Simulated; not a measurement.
# Ti: a line through a two-coordinate scan

One line of a two-coordinate grid on Ti (P6/mmm, No. 191; 3 atoms in the cell): lattice constant c is varied, at lattice constant a (and b) = 4.596 Å.

Program: an electronic-structure code. Level of theory: DFT PBEsol, scalar-relativistic, plane waves, PAW. These are calculated values, not measurements.

73 further runs of the same task are left out: 73 set aside as unsound or not needed. Runs told in other sessions of the task aren't counted.

## Step 1: The system as given

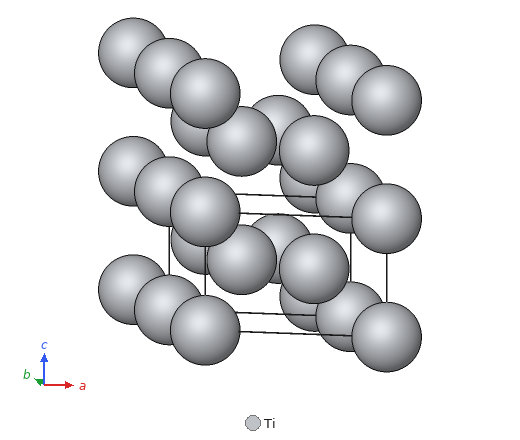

The starting structure, seen slightly off an axis (titanium light grey). 1×2×2 cells are drawn. Atoms on the faces are drawn again on the opposite ones.

Structure file:

```
CELL_PARAMETERS angstrom
4.51492 0.00000 0.00000
-2.25746 3.91003 0.00000
0.00000 0.00000 2.79831
ATOMIC_POSITIONS crystal
Ti 0.00000 0.00000 0.00000
Ti 0.33333 0.66667 0.50000
Ti 0.66667 0.33333 0.50000
```

It goes back to an entry of the Materials Project, which need not be the stable form.

This cell was relaxed beforehand with the same method: volume 16.47 Å³/atom, gap on the mesh none (metal).

## Step 2: Plan of the line

The energy is mapped over the lattice constants a and c of the conventional cell.

First coordinate, lattice constant a (and b): 11 values from 4.380 to 4.650 Å. Second coordinate, lattice constant c: 11 values from 2.462 to 3.134 Å.

Nothing else is relaxed (symmetry fixes all fractional coordinates). Energies count from the relaxed crystal. Points are written as (first, second).

## Step 3: The run at (4.596 Å, 2.462 Å)

input.yaml

```yaml
crystal:
  lattice:
    - [4.5962, 0.0, 0.0]
    - [-2.2981, 3.9804259609, 0.0]
    - [0.0, 0.0, 2.4625]
  atoms:
    - { symbol: Ti, position: [0.0, 0.0, 0.0] }
    - { symbol: Ti, position: [0.3333333333, 0.6666666667, 0.5] }
    - { symbol: Ti, position: [0.6666666667, 0.3333333333, 0.5] }
basis:
  ecutwfc: 520.0
kpoints:
  mp_grid: { grid: [12, 12, 14] }
hamiltonian:
  xc: pbesol
  pseudopotentials: { kind: paw, paw: { folder: soft_1 } }
scf:
  occupations: { method: gaussian, width: 0.15 }
output:
  forces: true
  stress: true
  eigenvalues: true
  write_density: true
  write_potential: true
  elf: true
  volumetric_format: npy
```

Command:

```
$ dft run input.yaml --threads 2 --pin off --max-ram 4096MiB --backend cpu --events-out ev --progress --plain --runs-dir out
```

Standard output, cut to the lines that bear on the results:

```text
Warning: <dir> the record states the generating functional pbe (its physics header spells it `PBE`), which answers neither for hamiltonian.xc's functional nor for the pbesol family's — results may be inconsistent (PPs are generated against a specific XC)
Warning: RAYON_NUM_THREADS=2 ignored (pool sized by the plan → 2); use --threads N
[...]
Pseudopotentials: kind: paw
Pseudopotential: Ti, paw, valence charge 12, recommended cutoff 420 eV (normal), <dir>
Functional definition: PBEsol
[...]
Crystal: 3 atoms, lattice volume = 45.051 Å³
Basis set: ecut = 520 eV, 1251 PW (Γ), exchange–correlation on 72×72×40 points (8 copies of the dense FFT grid, shifted against one another)
Bands: 22, of which v1, the nominal top of the filled ones, is band 18 counted from 1 (17 counted from 0)
Symmetry: 24 space group operations
Space group: P6/mmm (ITA 191), of the structure as read, at distance tolerance 3.6e-5 Å
k-points: 152 of 2016
[...]
SCF iter   1: F=—  HF=-7421.798951 eV  |F-HF|=—  |Δ(HF+E_count)|=         —  Δρ=5.87e-2  dr2=1.50e0  ethr=3.10e-3  ⟨swp⟩=3.2  Hψ=11491  notcnv=0
[...]
SCF iter   7: F=-7421.277572 eV  HF=-7421.277572 eV  |F-HF|=1.68e-8  |Δ(HF+E_count)|=   4.56e-8  Δρ=7.37e-6  dr2=2.15e-8  ethr=2.78e-10  ⟨swp⟩=7.2  Hψ=19294  notcnv=0
[...]
SCF converged after 7 iterations
Free energy (F): -7421.277572 eV
[...]
E sigma→0 (E₀):  -7421.247188 eV
Entropy (-TS):   -0.060770 eV (-20.257 meV/atom)
Fermi energy:    15.338536 eV
[...]
--- Forces (eV/Å), atoms counted from 1 ---
  atom   1  Ti     0.00000000    -0.00000000     0.00000000
  atom   2  Ti     0.00000000     0.00000000     0.00000000
  atom   3  Ti    -0.00000000    -0.00000000    -0.00000000
[...]
--- Stress (GPa, compression-positive) ---
       11.064933      -0.000000      -0.000000
       -0.000000      11.064933       0.000000
       -0.000000       0.000000      17.925162
  P = ⅓ Tr σ = 13.3517 GPa (133.517 kbar)
--- Band table (eV; the first three rows and the last of 152) ---
  k-point 0: bands = ["-40.8101", "-40.6323", "-40.5649", "-17.3234", "-17.3234", "-17.2405", "-17.2405", "-16.6176", "-16.6176", "-16.3896", "-16.2522", "-16.2224", "9.1580", "13.2648", "14.4707", "14.4707", "14.4976", "14.4976", "14.6354", "15.2260", "16.6644", "16.6644"]
[...]
```

Wall time 3.8 s (2 threads of Intel Xeon 6975P-C (Granite Rapids), shared host); peak memory 0.5 GiB.

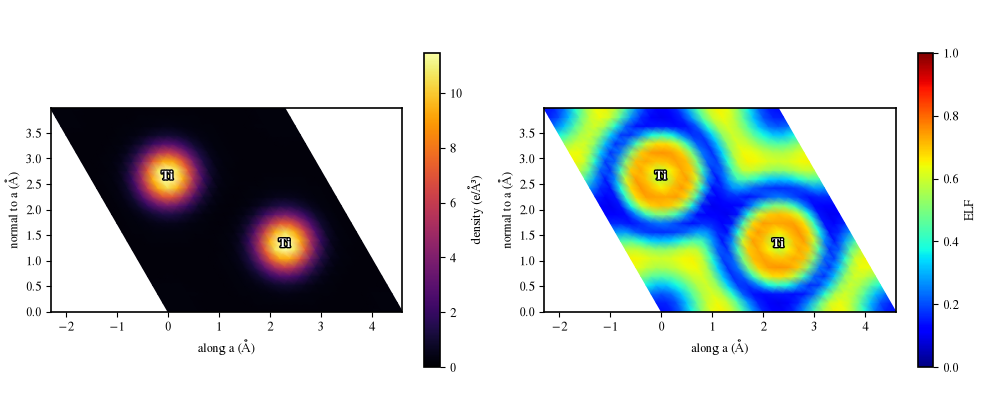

Density (left) and ELF (right) in a lattice plane of the grid's cell (edges 4.60 and 4.60 Å, at 0.500 of the third edge), which holds Ti. Only atoms in the plane are labelled. Both are smooth fields of the valence electrons: close to the nuclei they are not physical.

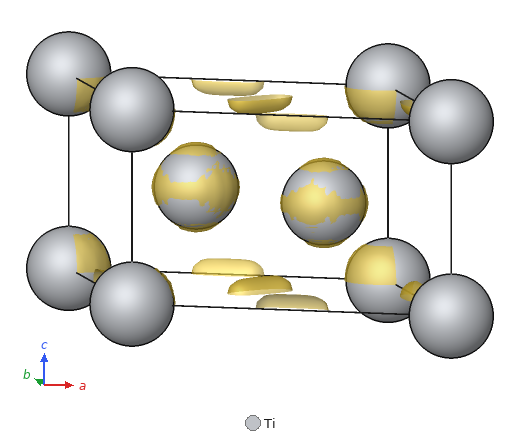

Surface of ELF = 0.70, drawn in one cell.

Outside the cores ELF peaks at 0.76 between the atoms, 1.9 Å from Ti.

That is 162 meV/atom from the zero.

## Step 4: Point (4.596 Å, 2.530 Å)

input.yaml: that of step 3 with these lines changed.

```diff
@@ -4,3 +4,3 @@
     - [-2.2981, 3.9804259609, 0.0]
-    - [0.0, 0.0, 2.4625]
+    - [0.0, 0.0, 2.5297]
   atoms:
@@ -22,5 +22 @@
   eigenvalues: true
-  write_density: true
-  write_potential: true
-  elf: true
-  volumetric_format: npy
```

Command:

```
$ dft run input.yaml --threads 2 --pin off --max-ram 4096MiB --backend cpu --events-out ev --progress --plain --runs-dir out
```

Standard output, cut to the lines that bear on the results:

```text
[...]
SCF converged after 8 iterations
Free energy (F): -7421.417280 eV
[...]
E sigma→0 (E₀):  -7421.385246 eV
Entropy (-TS):   -0.064068 eV (-21.356 meV/atom)
Fermi energy:    14.865094 eV
[...]
--- Forces (eV/Å), atoms counted from 1 ---
  atom   1  Ti     0.00000000    -0.00000000     0.00000000
  atom   2  Ti     0.00000000    -0.00000000     0.00000000
  atom   3  Ti    -0.00000000     0.00000000    -0.00000000
[...]
--- Stress (GPa, compression-positive) ---
        4.991656       0.000000      -0.000000
        0.000000       4.991656      -0.000000
       -0.000000      -0.000000      18.569191
  P = ⅓ Tr σ = 9.5175 GPa (95.175 kbar)
--- Band table (eV; the first three rows and the last of 152) ---
  k-point 0: bands = ["-41.3392", "-41.1699", "-41.0457", "-17.8018", "-17.8018", "-17.7942", "-17.7942", "-17.1376", "-17.1376", "-17.0550", "-16.9121", "-16.8815", "8.7203", "12.8342", "14.0557", "14.0557", "14.1077", "14.1077", "14.3111", "14.9357", "16.2281", "16.2281"]
[...]
```

Run time: 3 s. Hardware: 2 threads of Intel Xeon 6975P-C (Granite Rapids), shared host; peak memory 0.5 GiB.

That is 115 meV/atom from the zero.

## Step 5: The run at (4.596 Å, 2.597 Å)

input.yaml: that of step 4 with these lines changed.

```diff
@@ -4,3 +4,3 @@
     - [-2.2981, 3.9804259609, 0.0]
-    - [0.0, 0.0, 2.5297]
+    - [0.0, 0.0, 2.5968]
   atoms:
```

Command:

```
$ dft run input.yaml --threads 2 --pin off --max-ram 4096MiB --backend cpu --events-out ev --progress --plain --runs-dir out
```

Standard output, cut to the lines that bear on the results:

```text
Warning: <dir> the record states the generating functional pbe (its physics header spells it `PBE`), which answers neither for hamiltonian.xc's functional nor for the pbesol family's — results may be inconsistent (PPs are generated against a specific XC)
Warning: RAYON_NUM_THREADS=2 ignored (pool sized by the plan → 2); use --threads N
[...]
[... 3 set-up lines as earlier in the session ...]
[...]
Crystal: 3 atoms, lattice volume = 47.508 Å³
Basis set: ecut = 520 eV, 1287 PW (Γ), exchange–correlation on 72×72×40 points (8 copies of the dense FFT grid, shifted against one another)
Bands: 22, of which v1, the nominal top of the filled ones, is band 18 counted from 1 (17 counted from 0)
[... 2 set-up lines as earlier in the session ...]
k-points: 152 of 2016
[...]
SCF iter   1: F=—  HF=-7422.225334 eV  |F-HF|=—  |Δ(HF+E_count)|=         —  Δρ=6.41e-2  dr2=2.04e0  ethr=3.10e-3  ⟨swp⟩=3.3  Hψ=11454  notcnv=0
[...]
SCF iter   8: F=-7421.554885 eV  HF=-7421.554885 eV  |F-HF|=3.49e-10  |Δ(HF+E_count)|=   9.96e-9  Δρ=1.28e-6  dr2=4.94e-10  ethr=2.78e-10  ⟨swp⟩=3.5  Hψ=9633  notcnv=0
[...]
SCF converged after 8 iterations
Free energy (F): -7421.554885 eV
[...]
E sigma→0 (E₀):  -7421.530350 eV
Entropy (-TS):   -0.049069 eV (-16.356 meV/atom)
Fermi energy:    14.410694 eV
[...]
--- Forces (eV/Å), atoms counted from 1 ---
  atom   1  Ti     0.00000000     0.00000000     0.00000000
  atom   2  Ti    -0.00000000     0.00000000     0.00000000
  atom   3  Ti    -0.00000000     0.00000000    -0.00000000
[...]
--- Stress (GPa, compression-positive) ---
        0.349603       0.000000      -0.000000
        0.000000       0.349603       0.000000
       -0.000000       0.000000      16.659320
  P = ⅓ Tr σ = 5.7862 GPa (57.862 kbar)
--- Band table (eV; the first three rows and the last of 152) ---
  k-point 0: bands = ["-41.8685", "-41.6685", "-41.5231", "-18.3251", "-18.3251", "-18.2757", "-18.2757", "-17.6836", "-17.6404", "-17.6404", "-17.5291", "-17.4737", "8.3109", "12.4348", "13.6570", "13.6570", "13.7305", "13.7305", "14.0043", "14.6635", "15.7990", "15.7990"]
[...]
```

Wall time 3.1 s (2 threads of Intel Xeon 6975P-C (Granite Rapids), shared host); peak memory 0.51 GiB.

Energy on the map's scale: 69 meV/atom.

## Step 6: The run at (4.596 Å, 2.664 Å)

input.yaml: that of step 5 with these lines changed.

```diff
@@ -4,3 +4,3 @@
     - [-2.2981, 3.9804259609, 0.0]
-    - [0.0, 0.0, 2.5968]
+    - [0.0, 0.0, 2.664]
   atoms:
@@ -22 +22,5 @@
   eigenvalues: true
+  write_density: true
+  write_potential: true
+  elf: true
+  volumetric_format: npy
```

Command:

```
$ dft run input.yaml --threads 2 --pin off --max-ram 4096MiB --backend cpu --events-out ev --progress --plain --runs-dir out
```

Standard output, cut to the lines that bear on the results:

```text
[...]
SCF converged after 8 iterations
Free energy (F): -7421.663622 eV
[...]
E sigma→0 (E₀):  -7421.645898 eV
Entropy (-TS):   -0.035448 eV (-11.816 meV/atom)
Fermi energy:    14.003591 eV
[...]
--- Forces (eV/Å), atoms counted from 1 ---
  atom   1  Ti    -0.00000000     0.00000000     0.00000000
  atom   2  Ti    -0.00000000    -0.00000000     0.00000000
  atom   3  Ti     0.00000000     0.00000000    -0.00000000
[...]
--- Stress (GPa, compression-positive) ---
       -2.336048       0.000000      -0.000000
       -0.000000      -2.336048      -0.000000
       -0.000000      -0.000000      11.231355
  P = ⅓ Tr σ = 2.1864 GPa (21.864 kbar)
--- Band table (eV; the first three rows and the last of 152) ---
  k-point 0: bands = ["-42.3647", "-42.1428", "-41.9901", "-18.8158", "-18.8158", "-18.7396", "-18.7396", "-18.2608", "-18.1238", "-18.1238", "-18.0934", "-18.0282", "7.9267", "12.0614", "13.2797", "13.2797", "13.3645", "13.3645", "13.7189", "14.4049", "15.3831", "15.3831"]
[...]
```

Run time: 3.7 s. Hardware: 2 threads of Intel Xeon 6975P-C (Granite Rapids), shared host; peak memory 0.52 GiB.

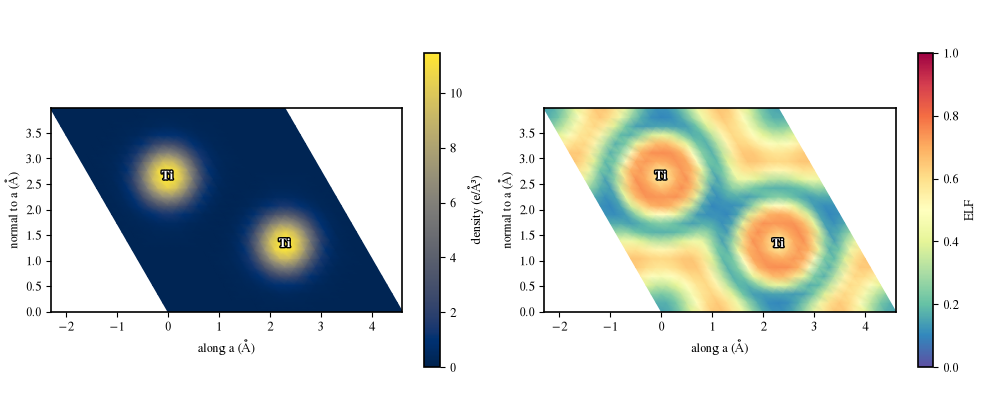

Density (left) and ELF (right) in a lattice plane of the grid's cell (edges 4.60 and 4.60 Å, at 0.500 of the third edge), which holds Ti. Only atoms in the plane are labelled. Both are smooth fields of the valence electrons: close to the nuclei they are not physical.

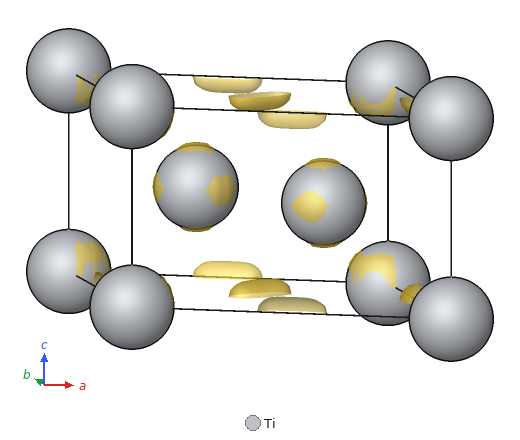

Surface of ELF = 0.71, drawn in one cell.

The highest ELF values outside the cores: 0.77 between the atoms, 1.9 Å from Ti.

Energy on the map's scale: 33 meV/atom.

## Step 7: Grid point (4.596 Å, 2.731 Å)

input.yaml: that of step 6 with these lines changed.

```diff
@@ -4,3 +4,3 @@
     - [-2.2981, 3.9804259609, 0.0]
-    - [0.0, 0.0, 2.664]
+    - [0.0, 0.0, 2.7312]
   atoms:
@@ -22,5 +22 @@
   eigenvalues: true
-  write_density: true
-  write_potential: true
-  elf: true
-  volumetric_format: npy
```

Command:

```
$ dft run input.yaml --threads 2 --pin off --max-ram 4096MiB --backend cpu --events-out ev --progress --plain --runs-dir out
```

Standard output, cut to the lines that bear on the results:

```text
Warning: <dir> the record states the generating functional pbe (its physics header spells it `PBE`), which answers neither for hamiltonian.xc's functional nor for the pbesol family's — results may be inconsistent (PPs are generated against a specific XC)
Warning: RAYON_NUM_THREADS=2 ignored (pool sized by the plan → 2); use --threads N
[...]
[... 3 set-up lines as earlier in the session ...]
[...]
Crystal: 3 atoms, lattice volume = 49.967 Å³
Basis set: ecut = 520 eV, 1325 PW (Γ), exchange–correlation on 72×72×48 points (8 copies of the dense FFT grid, shifted against one another)
Bands: 22, of which v1, the nominal top of the filled ones, is band 18 counted from 1 (17 counted from 0)
[... 1 set-up line as earlier in the session ...]
Space group: P6/mmm (ITA 191), of the structure as read, at distance tolerance 3.7e-5 Å
k-points: 152 of 2016
[...]
SCF iter   1: F=—  HF=-7422.475998 eV  |F-HF|=—  |Δ(HF+E_count)|=         —  Δρ=6.58e-2  dr2=2.35e0  ethr=3.10e-3  ⟨swp⟩=3.1  Hψ=11358  notcnv=0
[...]
SCF iter   8: F=-7421.723828 eV  HF=-7421.723828 eV  |F-HF|=3.46e-10  |Δ(HF+E_count)|=  8.89e-10  Δρ=1.73e-6  dr2=1.04e-9  ethr=2.78e-10  ⟨swp⟩=3.9  Hψ=9992  notcnv=0
the search or the solves at the SCF's close seem to have found levels that the self-consistency loop had missed (the run counts 1). By its estimate they hold under 1e-12 electrons; where the run keeps them, the occupations were computed again with them
[...]
SCF converged after 8 iterations
Free energy (F): -7421.723828 eV
[...]
E sigma→0 (E₀):  -7421.708143 eV
Entropy (-TS):   -0.031370 eV (-10.457 meV/atom)
Fermi energy:    13.639167 eV
[...]
--- Forces (eV/Å), atoms counted from 1 ---
  atom   1  Ti    -0.00000000    -0.00000000     0.00000000
  atom   2  Ti     0.00000000    -0.00000000     0.00000000
  atom   3  Ti    -0.00000000     0.00000000    -0.00000000
[...]
--- Stress (GPa, compression-positive) ---
       -3.851452       0.000000      -0.000000
        0.000000      -3.851452      -0.000000
       -0.000000      -0.000000       4.454291
  P = ⅓ Tr σ = -1.0829 GPa (-10.829 kbar)
--- Band table (eV; the first three rows and the last of 152) ---
[... band rows left out ...]
[...]
```

Wall time 3.8 s (2 threads of Intel Xeon 6975P-C (Granite Rapids), shared host); peak memory 0.51 GiB.

On the map this point reads 13 meV/atom.

## Step 8: The run at (4.596 Å, 2.798 Å)

input.yaml: that of step 7 with these lines changed.

```diff
@@ -4,3 +4,3 @@
     - [-2.2981, 3.9804259609, 0.0]
-    - [0.0, 0.0, 2.7312]
+    - [0.0, 0.0, 2.7983103216]
   atoms:
```

Command:

```
$ dft run input.yaml --threads 2 --pin off --max-ram 4096MiB --backend cpu --events-out ev --progress --plain --runs-dir out
```

Standard output, cut to the lines that bear on the results:

```text
Warning: <dir> the record states the generating functional pbe (its physics header spells it `PBE`), which answers neither for hamiltonian.xc's functional nor for the pbesol family's — results may be inconsistent (PPs are generated against a specific XC)
Warning: RAYON_NUM_THREADS=2 ignored (pool sized by the plan → 2); use --threads N
[...]
[... 3 set-up lines as earlier in the session ...]
[...]
Crystal: 3 atoms, lattice volume = 51.195 Å³
Basis set: ecut = 520 eV, 1385 PW (Γ), exchange–correlation on 72×72×48 points (8 copies of the dense FFT grid, shifted against one another)
Bands: 22, of which v1, the nominal top of the filled ones, is band 18 counted from 1 (17 counted from 0)
[... 2 set-up lines as earlier in the session ...]
k-points: 152 of 2016
[...]
SCF iter   1: F=—  HF=-7422.510059 eV  |F-HF|=—  |Δ(HF+E_count)|=         —  Δρ=6.61e-2  dr2=2.48e0  ethr=3.10e-3  ⟨swp⟩=3.0  Hψ=11317  notcnv=0
[...]
SCF iter   8: F=-7421.733395 eV  HF=-7421.733395 eV  |F-HF|=1.76e-9  |Δ(HF+E_count)|=   1.21e-8  Δρ=3.29e-6  dr2=4.13e-9  ethr=2.78e-10  ⟨swp⟩=4.3  Hψ=11092  notcnv=0
[...]
SCF converged after 8 iterations
Free energy (F): -7421.733395 eV
[...]
E sigma→0 (E₀):  -7421.717739 eV
Entropy (-TS):   -0.031312 eV (-10.437 meV/atom)
Fermi energy:    13.290587 eV
[...]
--- Forces (eV/Å), atoms counted from 1 ---
  atom   1  Ti    -0.00000000    -0.00000000     0.00000000
  atom   2  Ti    -0.00000000     0.00000000     0.00000000
  atom   3  Ti    -0.00000000     0.00000000     0.00000000
[...]
--- Stress (GPa, compression-positive) ---
       -5.010899      -0.000000       0.000000
       -0.000000      -5.010899       0.000000
        0.000000       0.000000      -1.827434
  P = ⅓ Tr σ = -3.9497 GPa (-39.497 kbar)
--- Band table (eV; the first three rows and the last of 152) ---
  k-point 0: bands = ["-43.2747", "-43.0250", "-42.8658", "-19.7088", "-19.7088", "-19.6070", "-19.6070", "-19.2938", "-19.1060", "-19.0293", "-19.0192", "-19.0192", "7.2281", "11.3717", "12.5831", "12.5831", "12.6794", "12.6794", "13.1995", "13.9055", "14.5999", "14.5999"]
[...]
```

Run time: 3 s. Hardware: 2 threads of Intel Xeon 6975P-C (Granite Rapids), shared host; peak memory 0.51 GiB.

That is 10 meV/atom from the zero.

## Step 9: Point (4.596 Å, 2.865 Å)

input.yaml: that of step 8 with these lines changed.

```diff
@@ -4,3 +4,3 @@
     - [-2.2981, 3.9804259609, 0.0]
-    - [0.0, 0.0, 2.7983103216]
+    - [0.0, 0.0, 2.8655]
   atoms:
```

Command:

```
$ dft run input.yaml --threads 2 --pin off --max-ram 4096MiB --backend cpu --events-out ev --progress --plain --runs-dir out
```

Standard output, cut to the lines that bear on the results:

```text
[...]
SCF converged after 8 iterations
Free energy (F): -7421.697843 eV
[...]
E sigma→0 (E₀):  -7421.681690 eV
Entropy (-TS):   -0.032308 eV (-10.769 meV/atom)
Fermi energy:    12.949133 eV
[...]
--- Forces (eV/Å), atoms counted from 1 ---
  atom   1  Ti    -0.00000000    -0.00000000     0.00000000
  atom   2  Ti     0.00000000    -0.00000000     0.00000000
  atom   3  Ti     0.00000000     0.00000000    -0.00000000
[...]
--- Stress (GPa, compression-positive) ---
       -6.014199       0.000000      -0.000000
        0.000000      -6.014199      -0.000000
       -0.000000      -0.000000      -7.304134
  P = ⅓ Tr σ = -6.4442 GPa (-64.442 kbar)
--- Band table (eV; the first three rows and the last of 152) ---
  k-point 0: bands = ["-43.7022", "-43.4359", "-43.2745", "-20.1277", "-20.1277", "-20.0109", "-20.0109", "-19.7633", "-19.5651", "-19.4834", "-19.4344", "-19.4344", "6.9094", "11.0500", "12.2569", "12.2569", "12.3594", "12.3594", "12.9596", "13.6606", "14.2287", "14.2287"]
[...]
```

Run time: 3.8 s. Hardware: 2 threads of Intel Xeon 6975P-C (Granite Rapids), shared host; peak memory 0.53 GiB.

On the map this point reads 22 meV/atom.

[end of part 1 of 2]
